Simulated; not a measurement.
# MgF2 (P4_2/mnm): Cl_F, q = +1, part 2 of 2

How does the lattice of MgF2 (P4_2/mnm) respond to Cl_F at charge +1, and which states lie at the filling edge? The model is a cell of 72 host atoms with 1 F taken out and 1 Cl put in.

Plane-wave PAW DFT, PBEsol; relaxation and single points of a defect supercell at fixed charge in a uniform background.

So far: Set-up; Relaxation, PBEsol.

### 3. Single point

Level of this step: plane-wave PAW DFT, PBEsol; single point of a charged defect supercell on the structure relaxed with PBEsol; PAW set soft_1.

The relaxed structure is kept and the sampling changed to a 2×2×2 shifted mesh. This run also reports how far each state near the gap is spread, and the spin density at the nuclei.

The sampling is now a 2×2×2 shifted mesh.

Contents of qp1_M1.point/input.yaml:

```yaml
crystal:
  checkpoint: "../qp1_M1.relax.run"
  host: checkpoint
total_charge: 1
basis:
  ecutwfc: 420
  xc_grid: 2
hamiltonian:
  xc: pbesol
  pseudopotentials: { kind: paw, paw: { folder: soft_1 }, xc_functional: pbe }
kpoints:
  mp_grid: { grid: [2, 2, 2], shift: [0.5, 0.5, 0.5] }
magnetization:
  spin_polarized: true
  initial_magnetization: 1
  spin_locking: { lock_magnetization: hard }
scf:
  occupations: { method: fermi_dirac, width: 0.01 }
  max_iter: 60
output:
  forces: true
  eigenvalues: true
  charged_corrections:
    epsilon: [2.03, 2.03, 2.06]
    static_epsilon: [5.73, 5.73, 4.84]
    defect_position: [0.401731, 0.598269, 0.5]
  eigenstates: { localisation: true }
  populations: true
  efg: {}
checkpoint:
  read: "../qp1_M1.relax.run"
  write: "../qp1_M1.point.run"
  compress: false
  write_wavefunctions: false
  write_every: 100000
```

Run with:

```
$ dft run input.yaml --threads 4 --pin off --max-ram 7536MiB --backend cpu --events-out ev --progress --plain --runs-dir out
```

Numbers of over 12 decimals in the logs are rounded to 6 here.

The log of the run:

```text
[...]
crystal.checkpoint: the structure is that of <dir>, a `relax` run, at its step 5: its result, under pbesol at a charge of 1 e; 72 atoms read, 0 with a starting moment; crystal.structure_sha256 for this input is
[...]
Crystal: 72 atoms, lattice volume = 791.292 Å³
Basis set: ecut = 420 eV, 15483 PW (Γ), exchange–correlation on 128×128×128 points (8 copies of the dense FFT grid, shifted against one another)
Bands: 360, of which v1, the nominal top of the filled ones, is band 288 counted from 1 (287 counted from 0)
Symmetry: 1 space group operations
[...]
k-points: 4 of 8 (time reversal used)
[...]
Stability of the state it starts from, as read at its close in the collinear treatment: not read negative (Ritz values of 1 − χ₀K, real part plus size of imaginary part, from 1.0 to 1.2, by its mixing steps under no symmetry); [...]
Starting moments: Σ|m| = 1 μB on 72 of 72 sites; this step starts from the density that it was given
[...]
iter 1 solved again at ethr=1.10e-7 eV; its pass at ethr=3.10e-3 eV (dr2=6.31e-4 eV) is discarded
[...]
SCF iter   8: F=-84693.221341 eV  HF=-84693.221341 eV  |F-HF|=1.60e-10  |Δ(HF+E_count)|=   2.14e-9  Δρ=2.29e-7 (↑1.16e-7 ↓2.29e-7)  dr2=4.81e-10  dr2_m=1.06e-10  M=1.000 μB ∫|m|=1.077 μB  ethr=1.00e-12  ⟨swp⟩=3.0  Hψ=5172  notcnv=0
SCF 1 converged in 8 iterations: F = -84693.221341 eV  dr2 = 4.81e-10
[...]
SCF converged after 8 iterations
[...]
Magnetization: 1.0000 μB (288.0000 up, 287.0000 down)
Absolute magnetization: 1.0778 μB (∫|ρ↑−ρ↓|, with the PAW one-centre terms)
[...]
Per-site moments (μB) at R_I (Å): [(5.938009103676394e-5, 0.819797), (-2.7598394534804304e-5, 0.820435), (0.000848021, 0.819460), [... 69 left out ...]
Free energy (F): -84693.221341 eV
[...]
Internal energy: -84693.221341 eV  (E = F + TS)
E sigma→0 (E₀):  -84693.221341 eV
Entropy (-TS):   -0.000000 eV (-0.000 meV/atom)
Fermi energy:    2.481254 (↑ 6.112843, ↓ 2.477846) eV
[...]
--- Forces (eV/Å), atoms counted from 1 ---
  atom   1  Mg     0.00666432    -0.00219039    -0.01779126
  atom   2  Mg    -0.00076780    -0.01065099    -0.00333858
  [... 6 atoms left out ...]
  atom   9  F     -0.00454494    -0.00379543     0.00689267
  [... 5 atoms left out ...]
  atom  15  F     -0.00537550    -0.00650718    -0.00459284
  [... 9 atoms left out ...]
  atom  25  Mg    -0.00341984    -0.00011139     0.00127243
  [... 1 atom left out ...]
  atom  27  F     -0.00298748     0.01232605     0.00212726
  atom  28  Cl     0.01251400    -0.00941054     0.00309349
  [... 19 atoms left out ...]
  atom  48  F      0.00493256    -0.00583320    -0.00095940
  [... 13 atoms left out ...]
  atom  62  Mg    -0.00049580     0.01316002    -0.01093083
  [... 2 atoms left out ...]
  atom  65  F      0.00498224     0.00180215     0.00702732
  [... 2 atoms left out ...]
  atom  68  Mg    -0.01044946     0.00171089     0.01219349
  [... 2 atoms left out ...]
  atom  71  F     -0.00111711    -0.00086804    -0.01013200
  [... 1 atom left out ...]
  max |Σ_I F_I| component: 1.28e-5 eV/Å
--- PAW observables at the nuclei: V_zz in 10²¹ V/m², potentials from the cell's mean, atoms counted from 1 ---
  [... 16 lines on atoms farther from the defect left out ...]
  atom   9  F  V_zz =    -4.524613   η = 0.4365   by run symmetry: allowed
            electrostatic potential = -735.436242 V   contact ρ = 3115.179725 e/Å³   contact ρ_s (e/Å³): all electrons +0.033922, valence +0.110315
  [... 10 lines on atoms farther from the defect left out ...]
  atom  15  F  V_zz =    -4.537237   η = 0.4473   by run symmetry: allowed
[...]
atom  25  Mg V_zz =    -1.061603   η = 0.9526   by run symmetry: allowed
[...]
atom  27  F  V_zz =    -3.311910   η = 0.4442   by run symmetry: allowed
[...]
atom  28  Cl V_zz =   +31.734773   η = 0.1217   by run symmetry: allowed
[...]
atom  48  F  V_zz =    -5.013099   η = 0.3000   by run symmetry: allowed
[...]
atom  62  Mg V_zz =    +0.875981   η = 0.6257   by run symmetry: allowed
[...]
atom  65  F  V_zz =    -4.536561   η = 0.4477   by run symmetry: allowed
[...]
atom  68  Mg V_zz =    +0.873507   η = 0.6223   by run symmetry: allowed
[...]
atom  71  F  V_zz =    -4.528541   η = 0.4358   by run symmetry: allowed
[...]
F Makov-Payne    = n/a  (the rows are of the electrons' constant alone; dft place-levels tells what screens the charge)
[...]
--- Band table (eV; the first three rows and the last of 8) ---
[...]
[... further k-points left out ...]
--- Löwdin populations: 72 sites ---
  site symbol       q [e]    m [muB]
     0     Mg      8.3423    -0.0001
     1     Mg      8.3414    -0.0001
  [... 6 atoms left out ...]
     8      F      7.7455     0.0410
  [... 5 atoms left out ...]
    14      F      7.7430     0.0443
  [... 9 atoms left out ...]
    24     Mg      8.3590    -0.0019
  [... 1 atom left out ...]
    26      F      7.7440     0.0421
    27     Cl      7.1724     0.6067
  [... 19 atoms left out ...]
    47      F      7.7724     0.0034
  [... 13 atoms left out ...]
    61     Mg      8.3585    -0.0017
  [... 2 atoms left out ...]
    64      F      7.7434     0.0438
  [... 2 atoms left out ...]
    67     Mg      8.3586    -0.0017
  [... 2 atoms left out ...]
    70      F      7.7461     0.0402
  [... 1 atom left out ...]
  spilling = 0.004253 (of n_electrons = 575.000000)
```

It took 3.3 min on 4 threads of Arm Neoverse V1, shared host; peak memory 5.3 GiB; 13 min of CPU time.

In the SCF lines HF is the Harris–Foulkes energy and dr2 the Hartree energy of the density residual, in eV; the loop may stop once dr2 is under the threshold and the program's other checks hold. Hψ counts applications of the Hamiltonian.

Under PBEsol at a 2×2×2 shifted mesh the largest force component on this structure is 0.02 eV/Å.

States next to the filling edge at the first k-point, on the run's own zero (eigenstates.tsv). The participation number counts the atoms that a state is spread over, of 72; bands count from 0.

| spin | band | energy (eV) | occupation | participation | largest share on | share |
| --- | --- | --- | --- | --- | --- | --- |
| down | 281 | 2.065 | 1.00 | 29.0 | F46 | 0.07 |
| down | 282 | 2.099 | 1.00 | 24.0 | F60 | 0.09 |
| down | 283 | 2.126 | 1.00 | 19.5 | F41 | 0.13 |
| down | 284 | 2.193 | 1.00 | 16.2 | Cl28 | 0.19 |
| down | 285 | 2.232 | 1.00 | 9.8 | Cl28 | 0.29 |
| down | 286 | 2.308 | 1.00 | 29.3 | Cl28 | 0.11 |
| down | 287 | 2.650 | 0.00 | 3.0 | Cl28 | 0.56 |
| down | 288 | 9.931 | 0.00 | 70.7 | F45 | 0.02 |
| down | 289 | 11.106 | 0.00 | 58.2 | F48 | 0.03 |
| down | 290 | 11.154 | 0.00 | 54.7 | F46 | 0.03 |
| down | 291 | 11.286 | 0.00 | 57.9 | F6 | 0.03 |
| up | 282 | 2.048 | 1.00 | 28.1 | Cl28 | 0.08 |
| up | 283 | 2.073 | 1.00 | 29.3 | Cl28 | 0.10 |
| up | 284 | 2.091 | 1.00 | 30.2 | F60 | 0.08 |
| up | 285 | 2.119 | 1.00 | 23.5 | Cl28 | 0.11 |
| up | 286 | 2.133 | 1.00 | 20.2 | F41 | 0.10 |
| up | 287 | 2.306 | 1.00 | 37.6 | F41 | 0.04 |
| up | 288 | 9.922 | 0.00 | 70.7 | F45 | 0.02 |
| up | 289 | 11.099 | 0.00 | 58.3 | F48 | 0.03 |
| up | 290 | 11.147 | 0.00 | 54.7 | F46 | 0.03 |
| up | 291 | 11.276 | 0.00 | 58.2 | F6 | 0.03 |
| up | 292 | 12.079 | 0.00 | 59.0 | F47 | 0.03 |

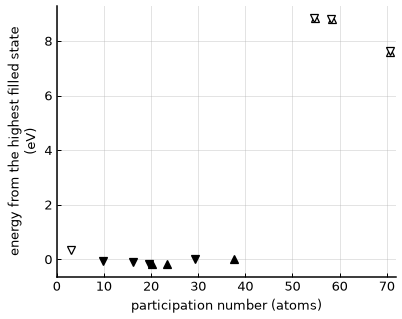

States next to the filling edge at the first k-point: energy against spread. Filled marks are occupied, open marks empty; triangles up and down are the spins.

Under PBEsol at the first k-point of a 2×2×2 shifted mesh, the highest filled state is spin down, spread over 29 of 72 atoms, and the lowest empty one, 0.34 eV above it, is spin down, spread over 3 of 72 atoms.

Löwdin populations of the atoms near the centre, and their excess over far atoms of the same element, which can also hold differences between inequivalent host sites (the log counts sites from 0):

| atom | distance from the centre (Å) | electrons | excess |
| --- | --- | --- | --- |
| Cl28 | 0.10 | 7.172 | - |
| Mg68 | 2.30 | 8.359 | 0.017 |
| Mg62 | 2.31 | 8.359 | 0.017 |
| Mg25 | 2.40 | 8.359 | 0.017 |
| F48 | 2.64 | 7.772 | -0.001 |
| F15 | 2.82 | 7.743 | -0.030 |
| F65 | 2.82 | 7.743 | -0.030 |
| F9 | 2.83 | 7.746 | -0.028 |

The largest moments in the atoms' spheres: Cl28 0.45, F15 0.04, F65 0.04, F27 0.04, F9 0.04, F35 0.04 μB.

Isotropic hyperfine couplings from the contact spin densities (Fermi contact term with core polarisation, no dipolar part), the largest:

| atom | isotope | distance from the centre (Å) | contact spin density (e/Å³) | A (MHz) |
| --- | --- | --- | --- | --- |
| F15 | 19F | 2.82 | 0.0375 | 23.4 |
| F65 | 19F | 2.82 | 0.0369 | 23.0 |
| F9 | 19F | 2.83 | 0.0339 | 21.1 |
| F71 | 19F | 2.83 | 0.0330 | 20.5 |
| Cl28 | 35Cl | 0.10 | 0.226 | 14.7 |
| F27 | 19F | 2.88 | 0.0209 | 13.0 |
| F35 | 19F | 2.88 | 0.0199 | 12.4 |
| F33 | 19F | 2.88 | 0.0184 | 11.5 |
| F29 | 19F | 2.88 | 0.0178 | 11.1 |
| F48 | 19F | 2.64 | -0.0109 | -6.8 |

From the caveats of place-levels on the PBEsol run of this state at a 2×2×2 shifted mesh, each cut to its opening words:

- charge +1 (1 μB): its displacements don't fall off away from the defect: farther atoms stand 0.065 Å off the host's places

### 4. Results

| Property | Result |
| --- | --- |
| charge | +1 |
| total moment | 1.00 μB, locked in the input |
| energy gained in the first finished relaxation of this state as set up | 3.19 eV, from the randomly displaced start |
| largest displacement from the ideal sites | 0.41 Å |
| neighbours of Cl28 | Mg 2.30, Mg 2.37, Mg 2.37, F 2.74, F 2.81, F 2.81, F 2.81, F 2.81, F 2.87 Å |
| correction by place-levels, image charge and alignment (PBEsol) | 0.53 eV |
| move of Cl28 off its site | 0.10 Å |
| highest filled state at the first k-point | spin down, spread over 29 of 72 atoms |
| lowest empty state at the first k-point | 0.34 eV above it, spin down, spread over 3 of 72 atoms |
| largest moment in an atom's sphere | 0.45 μB on Cl28 |
| largest contact hyperfine coupling | 23 MHz (19F, F15) |

**Reading.** At charge +1 the cell relaxes by 3.19 eV from its start (a figure that depends in part on that start) in its first finished relaxation; after the last one (PBEsol) atoms stand up to 0.41 Å from the ideal sites; at the first k-point the highest filled state is spread over 29 of 72 atoms and the lowest empty one lies 0.34 eV above it. place-levels (PBEsol) holds charge +1 at 1 μB, and puts (+1/0) at 0.26 eV above the valence top, with a gap of 6.89 eV. The energy fell by 3.191 eV from the randomly displaced start; against the sites as typed, Mg25 ends farthest off, by 0.41 Å, once the mean shift is taken out. Against a neutral run at the same places, place-levels reads the difference in charge as narrow (1.24 Å where it is widest against the cell, wide from 1.61 Å); the carrier so read can be that of either run. What this leaves open: PBEsol makes the gap too small and tends to spread out bound carriers.

[Logs are printed without paths, hosts, clocks, repeated set-up lines and the standing remarks that a program may print on its own settings, such as how far it seeks lower states.]

[Hosts, paths, dates, database ids (printed as entryN), source tags and the programs' standing remarks are cut or masked in the printed files.]

[A defect's name tells the site on which it was built; relaxed atoms can leave that site.]

[For some hosts the program warned that the k-mesh of the response run may be too coarse for force constants and the static dielectric constant; such warnings are not shown here.]
